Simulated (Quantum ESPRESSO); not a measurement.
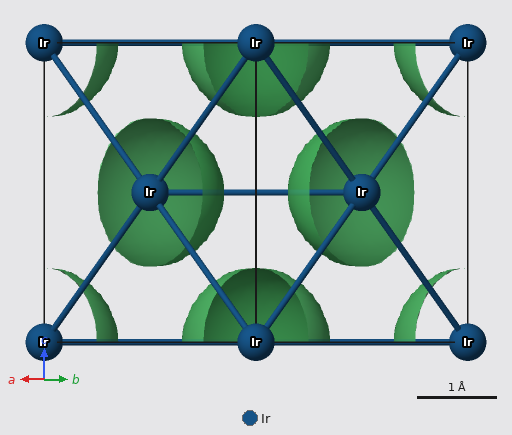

Figure 1: Ir. Isosurface of the valence electron density at 1 e/Å³ (green), seen along [110]. Sticks mark near contacts.

Space group Fm-3m.

These are results of Kohn-Sham DFT of a periodic cell, PBEsol, spin-orbit coupling, PseudoDojo 0.4 FR PBEsol stringent in Quantum ESPRESSO 7.5, not measurements.

The density is the valence pseudo-density of a pseudopotential calculation; it isn't the true density close to the nuclei.

Question: How is the density connected at this value?

Answer: At this value the density breaks into separate islands; it holds about 70 % of the electrons treated as valence. It bridges none of the near contacts. It is pinched off along the shortest Ir–Ir (2.71 Å) contacts. On the grid the lowest density along these lines, outside the cores, is 0.47 e/Å³ (Ir–Ir, 2.71 Å).

Timing: the Quantum ESPRESSO run behind this took 81 s on one thread of Arm Neoverse V1. The host was shared with other jobs.
